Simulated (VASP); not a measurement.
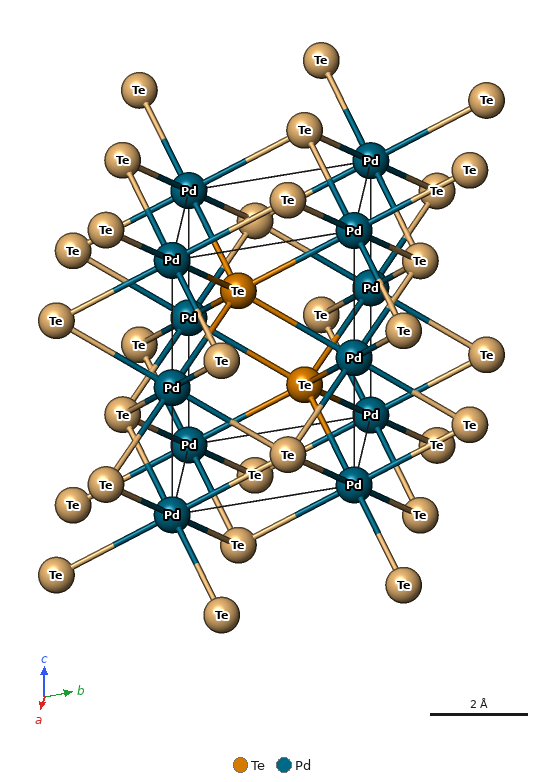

*The structure as given in the input (ball-and-stick view of the cell of the calculation, seen at an oblique angle; neighbours outside the cell are drawn fainter).*

**Run report: PdTe, band-structure run (part 1 of 2)**

The run: band-structure run of PdTe (P6₃/mmc, 4 atoms in the cell). Method and program: Kohn-Sham DFT of a periodic cell, PBEsol, VASP PAW PBE potentials, recommended, no spin polarisation (VASP 6.6.1).

The structure derives from an entry of the Crystallography Open Database.

INCAR:
```
SYSTEM = TePd
PREC = Accurate ; ENCUT = 520
EDIFF = 1E-7 ; ISMEAR = 1
SIGMA = 0.1 ; LREAL = .False.
LASPH = .True. ; NELM = 80
ALGO = Fast ; ISIF = 2
LWAVE = .False. ; LCHARG = .False.
LMAXMIX = 4 ; GGA = PS
NBANDS = 24 ; KPAR = 4
```

KPOINTS:
```
Automatic mesh
0
Gamma
  12 12 7
  0 0 0
```

KPOINTS_OPT:
```
explicit points
258
Reciprocal
 0.0000000000  0.0000000000  0.0000000000 1
 0.0263157895  0.0000000000  0.0000000000 1
 0.0526315789  0.0000000000  0.0000000000 1
 0.0789473684  0.0000000000  0.0000000000 1
 0.1052631579  0.0000000000  0.0000000000 1
 0.1315789474  0.0000000000  0.0000000000 1
 0.1578947368  0.0000000000  0.0000000000 1
 0.1842105263  0.0000000000  0.0000000000 1
 0.2105263158  0.0000000000  0.0000000000 1
 0.2368421053  0.0000000000  0.0000000000 1
 0.2631578947  0.0000000000  0.0000000000 1
 0.2894736842  0.0000000000  0.0000000000 1
 0.3157894737  0.0000000000  0.0000000000 1
 0.3421052632  0.0000000000  0.0000000000 1
 0.3684210526  0.0000000000  0.0000000000 1
 0.3947368421  0.0000000000  0.0000000000 1
 0.4210526316  0.0000000000  0.0000000000 1
 0.4473684211  0.0000000000  0.0000000000 1
 0.4736842105  0.0000000000  0.0000000000 1
 0.5000000000  0.0000000000  0.0000000000 1
 0.5000000000  0.0000000000  0.0000000000 1
 0.4912280702  0.0175438596  0.0000000000 1
 0.4824561403  0.0350877193  0.0000000000 1
 0.4736842105  0.0526315789  0.0000000000 1
 0.4649122807  0.0701754386  0.0000000000 1
 0.4561403509  0.0877192982  0.0000000000 1
 0.4473684210  0.1052631579  0.0000000000 1
 0.4385964912  0.1228070175  0.0000000000 1
 0.4298245614  0.1403508772  0.0000000000 1
 0.4210526316  0.1578947368  0.0000000000 1
 0.4122807017  0.1754385965  0.0000000000 1
 0.4035087719  0.1929824561  0.0000000000 1
 0.3947368421  0.2105263158  0.0000000000 1
 0.3859649123  0.2280701754  0.0000000000 1
 0.3771929824  0.2456140351  0.0000000000 1
 0.3684210526  0.2631578947  0.0000000000 1
 0.3596491228  0.2807017544  0.0000000000 1
 0.3508771930  0.2982456140  0.0000000000 1
 0.3421052631  0.3157894737  0.0000000000 1
 0.3333333333  0.3333333333  0.0000000000 1
 0.3333333333  0.3333333333  0.0000000000 1
 0.3157894737  0.3157894737  0.0000000000 1
 0.2982456140  0.2982456140  0.0000000000 1
 0.2807017544  0.2807017544  0.0000000000 1
 0.2631578947  0.2631578947  0.0000000000 1
 0.2456140351  0.2456140351  0.0000000000 1
 0.2280701754  0.2280701754  0.0000000000 1
 0.2105263158  0.2105263158  0.0000000000 1
 0.1929824561  0.1929824561  0.0000000000 1
 0.1754385965  0.1754385965  0.0000000000 1
 0.1578947368  0.1578947368  0.0000000000 1
 0.1403508772  0.1403508772  0.0000000000 1
 0.1228070175  0.1228070175  0.0000000000 1
 0.1052631579  0.1052631579  0.0000000000 1
 0.0877192982  0.0877192982  0.0000000000 1
 0.0701754386  0.0701754386  0.0000000000 1
 0.0526315789  0.0526315789  0.0000000000 1
 0.0350877193  0.0350877193  0.0000000000 1
 0.0175438596  0.0175438596  0.0000000000 1
 0.0000000000  0.0000000000  0.0000000000 1
 0.0000000000  0.0000000000  0.0000000000 1
 0.0000000000  0.0000000000  0.0263157895 1
 0.0000000000  0.0000000000  0.0526315789 1
 0.0000000000  0.0000000000  0.0789473684 1
 0.0000000000  0.0000000000  0.1052631579 1
 0.0000000000  0.0000000000  0.1315789474 1
 0.0000000000  0.0000000000  0.1578947368 1
 0.0000000000  0.0000000000  0.1842105263 1
 0.0000000000  0.0000000000  0.2105263158 1
 0.0000000000  0.0000000000  0.2368421053 1
 0.0000000000  0.0000000000  0.2631578947 1
 0.0000000000  0.0000000000  0.2894736842 1
 0.0000000000  0.0000000000  0.3157894737 1
 0.0000000000  0.0000000000  0.3421052632 1
 0.0000000000  0.0000000000  0.3684210526 1
 0.0000000000  0.0000000000  0.3947368421 1
 0.0000000000  0.0000000000  0.4210526316 1
 0.0000000000  0.0000000000  0.4473684211 1
 0.0000000000  0.0000000000  0.4736842105 1
 0.0000000000  0.0000000000  0.5000000000 1
 0.0000000000  0.0000000000  0.5000000000 1
 0.0263157895  0.0000000000  0.5000000000 1
 0.0526315789  0.0000000000  0.5000000000 1
 0.0789473684  0.0000000000  0.5000000000 1
 0.1052631579  0.0000000000  0.5000000000 1
 0.1315789474  0.0000000000  0.5000000000 1
 0.1578947368  0.0000000000  0.5000000000 1
 0.1842105263  0.0000000000  0.5000000000 1
 0.2105263158  0.0000000000  0.5000000000 1
 0.2368421053  0.0000000000  0.5000000000 1
 0.2631578947  0.0000000000  0.5000000000 1
 0.2894736842  0.0000000000  0.5000000000 1
 0.3157894737  0.0000000000  0.5000000000 1
 0.3421052632  0.0000000000  0.5000000000 1
 0.3684210526  0.0000000000  0.5000000000 1
 0.3947368421  0.0000000000  0.5000000000 1
 0.4210526316  0.0000000000  0.5000000000 1
 0.4473684211  0.0000000000  0.5000000000 1
 0.4736842105  0.0000000000  0.5000000000 1
 0.5000000000  0.0000000000  0.5000000000 1
 0.5000000000  0.0000000000  0.5000000000 1
 0.4912280702  0.0175438596  0.5000000000 1
 0.4824561403  0.0350877193  0.5000000000 1
 0.4736842105  0.0526315789  0.5000000000 1
 0.4649122807  0.0701754386  0.5000000000 1
 0.4561403509  0.0877192982  0.5000000000 1
 0.4473684210  0.1052631579  0.5000000000 1
 0.4385964912  0.1228070175  0.5000000000 1
 0.4298245614  0.1403508772  0.5000000000 1
 0.4210526316  0.1578947368  0.5000000000 1
 0.4122807017  0.1754385965  0.5000000000 1
 0.4035087719  0.1929824561  0.5000000000 1
 0.3947368421  0.2105263158  0.5000000000 1
 0.3859649123  0.2280701754  0.5000000000 1
 0.3771929824  0.2456140351  0.5000000000 1
 0.3684210526  0.2631578947  0.5000000000 1
 0.3596491228  0.2807017544  0.5000000000 1
 0.3508771930  0.2982456140  0.5000000000 1
 0.3421052631  0.3157894737  0.5000000000 1
 0.3333333333  0.3333333333  0.5000000000 1
 0.3333333333  0.3333333333  0.5000000000 1
 0.3157894737  0.3157894737  0.5000000000 1
 0.2982456140  0.2982456140  0.5000000000 1
 0.2807017544  0.2807017544  0.5000000000 1
 0.2631578947  0.2631578947  0.5000000000 1
 0.2456140351  0.2456140351  0.5000000000 1
 0.2280701754  0.2280701754  0.5000000000 1
 0.2105263158  0.2105263158  0.5000000000 1
 0.1929824561  0.1929824561  0.5000000000 1
 0.1754385965  0.1754385965  0.5000000000 1
 0.1578947368  0.1578947368  0.5000000000 1
 0.1403508772  0.1403508772  0.5000000000 1
 0.1228070175  0.1228070175  0.5000000000 1
 0.1052631579  0.1052631579  0.5000000000 1
 0.0877192982  0.0877192982  0.5000000000 1
 0.0701754386  0.0701754386  0.5000000000 1
 0.0526315789  0.0526315789  0.5000000000 1
 0.0350877193  0.0350877193  0.5000000000 1
 0.0175438596  0.0175438596  0.5000000000 1
 0.0000000000  0.0000000000  0.5000000000 1
 0.5000000000  0.0000000000  0.5000000000 1
 0.5000000000  0.0000000000  0.4736842105 1
 0.5000000000  0.0000000000  0.4473684211 1
 0.5000000000  0.0000000000  0.4210526316 1
 0.5000000000  0.0000000000  0.3947368421 1
 0.5000000000  0.0000000000  0.3684210526 1
 0.5000000000  0.0000000000  0.3421052632 1
 0.5000000000  0.0000000000  0.3157894737 1
 0.5000000000  0.0000000000  0.2894736842 1
 0.5000000000  0.0000000000  0.2631578947 1
 0.5000000000  0.0000000000  0.2368421053 1
 0.5000000000  0.0000000000  0.2105263158 1
 0.5000000000  0.0000000000  0.1842105263 1
 0.5000000000  0.0000000000  0.1578947368 1
 0.5000000000  0.0000000000  0.1315789474 1
 0.5000000000  0.0000000000  0.1052631579 1
 0.5000000000  0.0000000000  0.0789473684 1
 0.5000000000  0.0000000000  0.0526315789 1
 0.5000000000  0.0000000000  0.0263157895 1
 0.5000000000  0.0000000000  0.0000000000 1
 0.3333333333  0.3333333333  0.0000000000 1
 0.3333333333  0.3333333333  0.0263157895 1
 0.3333333333  0.3333333333  0.0526315789 1
 0.3333333333  0.3333333333  0.0789473684 1
 0.3333333333  0.3333333333  0.1052631579 1
 0.3333333333  0.3333333333  0.1315789474 1
 0.3333333333  0.3333333333  0.1578947368 1
 0.3333333333  0.3333333333  0.1842105263 1
 0.3333333333  0.3333333333  0.2105263158 1
 0.3333333333  0.3333333333  0.2368421053 1
 0.3333333333  0.3333333333  0.2631578947 1
 0.3333333333  0.3333333333  0.2894736842 1
 0.3333333333  0.3333333333  0.3157894737 1
 0.3333333333  0.3333333333  0.3421052632 1
 0.3333333333  0.3333333333  0.3684210526 1
 0.3333333333  0.3333333333  0.3947368421 1
 0.3333333333  0.3333333333  0.4210526316 1
 0.3333333333  0.3333333333  0.4473684211 1
 0.3333333333  0.3333333333  0.4736842105 1
 0.3333333333  0.3333333333  0.5000000000 1
 0.0000000000  0.0000000000  0.0000000000 1
 0.0079299300 -0.0039649600  0.0000000000 1
-0.0079299300  0.0039649600  0.0000000000 1
 0.0231289500 -0.0115644800  0.0000000000 1
-0.0231289500  0.0115644800  0.0000000000 1
 0.0000000000  0.0068675200  0.0000000000 1
 0.0000000000 -0.0068675200  0.0000000000 1
 0.0000000000  0.0200302600  0.0000000000 1
 0.0000000000 -0.0200302600  0.0000000000 1
 0.0000000000  0.0000000000  0.0108325300 1
 0.0000000000  0.0000000000 -0.0108325300 1
 0.0000000000  0.0000000000  0.0315948800 1
 0.0000000000  0.0000000000 -0.0315948800 1
 0.0000000000  0.0000000000  0.5000000000 1
 0.0079299300 -0.0039649600  0.5000000000 1
-0.0079299300  0.0039649600  0.5000000000 1
 0.0231289500 -0.0115644800  0.5000000000 1
-0.0231289500  0.0115644800  0.5000000000 1
 0.0000000000  0.0068675200  0.5000000000 1
 0.0000000000 -0.0068675200  0.5000000000 1
 0.0000000000  0.0200302600  0.5000000000 1
 0.0000000000 -0.0200302600  0.5000000000 1
 0.0000000000  0.0000000000  0.5108325300 1
 0.0000000000  0.0000000000  0.4891674700 1
 0.0000000000  0.0000000000  0.5315948800 1
 0.0000000000  0.0000000000  0.4684051200 1
 0.3333333300  0.3333333300  0.5000000000 1
 0.3412632600  0.3293683700  0.5000000000 1
 0.3254034100  0.3372983000  0.5000000000 1
 0.3564622900  0.3217688600  0.5000000000 1
 0.3102043800  0.3448978100  0.5000000000 1
 0.3333333300  0.3402008500  0.5000000000 1
 0.3333333300  0.3264658200  0.5000000000 1
 0.3333333300  0.3533635900  0.5000000000 1
 0.3333333300  0.3133030700  0.5000000000 1
 0.3333333300  0.3333333300  0.5108325300 1
 0.3333333300  0.3333333300  0.4891674700 1
 0.3333333300  0.3333333300  0.5315948800 1
 0.3333333300  0.3333333300  0.4684051200 1
 0.3333333300  0.3333333300  0.0000000000 1
 0.3412632600  0.3293683700  0.0000000000 1
 0.3254034100  0.3372983000  0.0000000000 1
 0.3564622900  0.3217688600  0.0000000000 1
 0.3102043800  0.3448978100  0.0000000000 1
 0.3333333300  0.3402008500  0.0000000000 1
 0.3333333300  0.3264658200  0.0000000000 1
 0.3333333300  0.3533635900  0.0000000000 1
 0.3333333300  0.3133030700  0.0000000000 1
 0.3333333300  0.3333333300  0.0108325300 1
 0.3333333300  0.3333333300 -0.0108325300 1
 0.3333333300  0.3333333300  0.0315948800 1
 0.3333333300  0.3333333300 -0.0315948800 1
 0.5000000000  0.0000000000  0.5000000000 1
 0.5079299300 -0.0039649600  0.5000000000 1
 0.4920700700  0.0039649600  0.5000000000 1
 0.5231289500 -0.0115644800  0.5000000000 1
 0.4768710500  0.0115644800  0.5000000000 1
 0.5000000000  0.0068675200  0.5000000000 1
 0.5000000000 -0.0068675200  0.5000000000 1
 0.5000000000  0.0200302600  0.5000000000 1
 0.5000000000 -0.0200302600  0.5000000000 1
 0.5000000000  0.0000000000  0.5108325300 1
 0.5000000000  0.0000000000  0.4891674700 1
 0.5000000000  0.0000000000  0.5315948800 1
 0.5000000000  0.0000000000  0.4684051200 1
 0.5000000000  0.0000000000  0.0000000000 1
 0.5079299300 -0.0039649600  0.0000000000 1
 0.4920700700  0.0039649600  0.0000000000 1
 0.5231289500 -0.0115644800  0.0000000000 1
 0.4768710500  0.0115644800  0.0000000000 1
 0.5000000000  0.0068675200  0.0000000000 1
 0.5000000000 -0.0068675200  0.0000000000 1
 0.5000000000  0.0200302600  0.0000000000 1
 0.5000000000 -0.0200302600  0.0000000000 1
 0.5000000000  0.0000000000  0.0108325300 1
 0.5000000000  0.0000000000 -0.0108325300 1
 0.5000000000  0.0000000000  0.0315948800 1
 0.5000000000  0.0000000000 -0.0315948800 1
```

POSCAR:
```
TePd                                    
1.0
    4.1588737903     -0.0000000000      0.0000000000
   -2.0794368951      3.6016903535      0.0000000000
    0.0000000000     -0.0000000000      5.6116685359
  Te              Pd            
     2     2
Direct
     0.3333333332999970    0.6666666667000030    0.2500000000000000
     0.6666666667000030    0.3333333332999970    0.7500000000000000
     0.0000000000000000    0.0000000000000000    0.0000000000000000
     0.0000000000000000    0.0000000000000000    0.5000000000000000
```

Hardware: 4 threads of Intel Xeon (Emerald Rapids), 450 GiB of memory available, shared host.

Command:
```bash
cat potpaw_PBE.64/Te/POTCAR potpaw_PBE.64/Pd/POTCAR > POTCAR
mpirun -np 4 vasp_std > vasp.out
```

OSZICAR:
```
N       E                     dE             d eps       ncg     rms          rms(c)
DAV:   1     0.168865207876E+03    0.16887E+03   -0.13874E+04  3648   0.118E+03
DAV:   2    -0.142416768219E+02   -0.18311E+03   -0.17063E+03  4248   0.245E+02
DAV:   3    -0.207371623989E+02   -0.64955E+01   -0.64069E+01  4504   0.464E+01
DAV:   4    -0.208232795490E+02   -0.86117E-01   -0.86086E-01  4288   0.561E+00
DAV:   5    -0.208253136999E+02   -0.20342E-02   -0.20341E-02  4680   0.828E-01    0.164E+01
RMM:   6    -0.205940175463E+02    0.23130E+00   -0.62956E-01  3651   0.512E+00    0.952E+00
RMM:   7    -0.205445890969E+02    0.49428E-01   -0.23004E-01  3663   0.231E+00    0.318E+00
RMM:   8    -0.205110288544E+02    0.33560E-01   -0.12351E-01  3683   0.231E+00    0.634E-01
RMM:   9    -0.205099267945E+02    0.11021E-02   -0.98191E-03  3798   0.615E-01    0.259E-01
RMM:  10    -0.205099724449E+02   -0.45650E-04   -0.12610E-03  4332   0.183E-01    0.109E-01
RMM:  11    -0.205099846367E+02   -0.12192E-04   -0.19185E-04  4357   0.771E-02    0.103E-01
RMM:  12    -0.205099820787E+02    0.25581E-05   -0.38680E-05  4032   0.330E-02    0.277E-02
RMM:  13    -0.205099846027E+02   -0.25240E-05   -0.92103E-06  4224   0.174E-02    0.125E-02
RMM:  14    -0.205099847762E+02   -0.17348E-06   -0.36060E-06  4036   0.121E-02    0.998E-03
RMM:  15    -0.205099837567E+02    0.10195E-05   -0.90991E-07  3857   0.494E-03    0.498E-03
RMM:  16    -0.205099838159E+02   -0.59274E-07   -0.15654E-07  2603   0.228E-03
   1 F= -.20509984E+02 E0= -.20510038E+02  d E =0.163635E-03
       N       E                     dE             ncg
DAV:   1     0.262313465825E+05   -0.15552E+05     3648
DAV:   2     0.121895980143E+05   -0.14042E+05     4184
DAV:   3     0.116491494018E+05   -0.54045E+03     4504
DAV:   4     0.116408942844E+05   -0.82551E+01     4376
DAV:   5     0.116407037357E+05   -0.19055E+00     4704
DAV:   6     0.116406960166E+05   -0.77192E-02     4624
DAV:   7     0.116406957834E+05   -0.23318E-03     4696
DAV:   8     0.116406957724E+05   -0.11056E-04     4112
DAV:   9     0.116406957719E+05   -0.43476E-06     3632
DAV:  10     0.116406957719E+05   -0.34555E-07     2832
       N       E                     dE             ncg
DAV:   1     0.260663310194E+05   -0.36594E+05     3648
DAV:   2     0.120044578351E+05   -0.14062E+05     4264
DAV:   3     0.114842947005E+05   -0.52016E+03     4648
DAV:   4     0.114768787845E+05   -0.74159E+01     4200
DAV:   5     0.114767013591E+05   -0.17743E+00     4568
DAV:   6     0.114766941791E+05   -0.71800E-02     4408
DAV:   7     0.114766938738E+05   -0.30530E-03     4600
DAV:   8     0.114766938592E+05   -0.14630E-04     3920
DAV:   9     0.114766938585E+05   -0.70522E-06     3496
DAV:  10     0.114766938584E+05   -0.41868E-07     2304
       N       E                     dE             ncg
DAV:   1     0.258782160904E+05   -0.32039E+05     3648
DAV:   2     0.119824194483E+05   -0.13896E+05     4328
DAV:   3     0.114746251222E+05   -0.50779E+03     4480
DAV:   4     0.114675162766E+05   -0.71088E+01     4384
DAV:   5     0.114673390437E+05   -0.17723E+00     4680
DAV:   6     0.114673317799E+05   -0.72639E-02     4544
DAV:   7     0.114673315310E+05   -0.24893E-03     4632
DAV:   8     0.114673315194E+05   -0.11573E-04     4344
DAV:   9     0.114673315189E+05   -0.47713E-06     3576
DAV:  10     0.114673315189E+05   -0.30132E-07     2992
       N       E                     dE             ncg
DAV:   1     0.393576880750E+05   -0.19575E+05     1440
DAV:   2     0.339385083358E+05   -0.54192E+04     1688
DAV:   3     0.337571783285E+05   -0.18133E+03     1792
DAV:   4     0.337546356570E+05   -0.25427E+01     1816
DAV:   5     0.337545692108E+05   -0.66446E-01     1864
DAV:   6     0.337545665044E+05   -0.27064E-02     1792
DAV:   7     0.337545663905E+05   -0.11395E-03     1832
DAV:   8     0.337545663851E+05   -0.53720E-05     1712
DAV:   9     0.337545663849E+05   -0.23754E-06     1520
DAV:  10     0.337545663849E+05   -0.13846E-07     1160
```

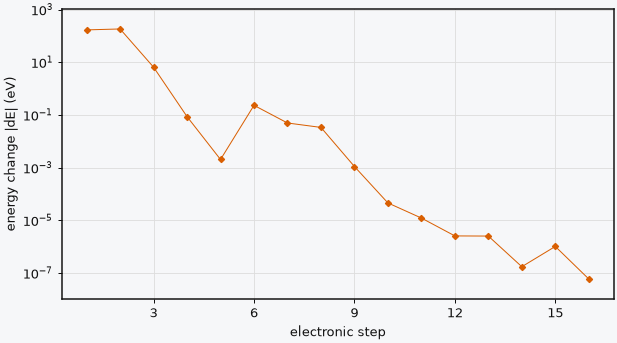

*Convergence of the self-consistent field: energy change |dE| against the electronic step.*

It takes 16 electronic steps. The density is held fixed in the first few steps, and dE rises again when its update begins.

Parts of OUTCAR:
```
SYSTEM = TePd
   PREC = Accurate
   ENCUT = 520
   EDIFF = 1E-7
   ISMEAR = 1
   LREAL = .False.
   LASPH = .True.
   NELM = 80
   ISIF = 2
   GGA = PS

 ion  position               nearest neighbor table
   1  0.333  0.667  0.250-   3 2.78   4 2.78   3 2.78   4 2.78   3 2.78   4 2.78
   2  0.667  0.333  0.750-   3 2.78   4 2.78   3 2.78   4 2.78   3 2.78   4 2.78
   3  0.000  0.000  0.000-   1 2.78   2 2.78   1 2.78   2 2.78   2 2.78   1 2.78   4 2.81   4 2.81

   4  0.000  0.000  0.500-   1 2.78   2 2.78   1 2.78   2 2.78   2 2.78   1 2.78   3 2.81   3 2.81

  LATTYP: Found a hexagonal cell.
 ALAT       =     4.1588737903
 C/A-ratio  =     1.3493240764

  Lattice vectors:

 A1 = (   4.1588737903,   0.0000000000,   0.0000000000)
 A2 = (  -2.0794368951,   3.6016903535,   0.0000000000)
 A3 = (   0.0000000000,   0.0000000000,   5.6116685359)

Analysis of symmetry for initial positions (statically):
=====================================================================
 Subroutine PRICEL returns:
 Original cell was already a primitive cell.

 Routine SETGRP: Setting up the symmetry group for a
 hexagonal supercell.

 Subroutine GETGRP returns: Found 24 space group operations
 (whereof 12 operations were pure point group operations)
 out of a pool of 24 trial point group operations.

The static configuration has the point symmetry D_3d.
 The point group associated with its full space group is D_6h.
```

The PBEsol band structure behind this (4 atoms in its input) took 61 s of wall time on 4 MPI ranks of Intel Xeon Platinum 8559C (Emerald Rapids). The machine was shared, so the time is rough.
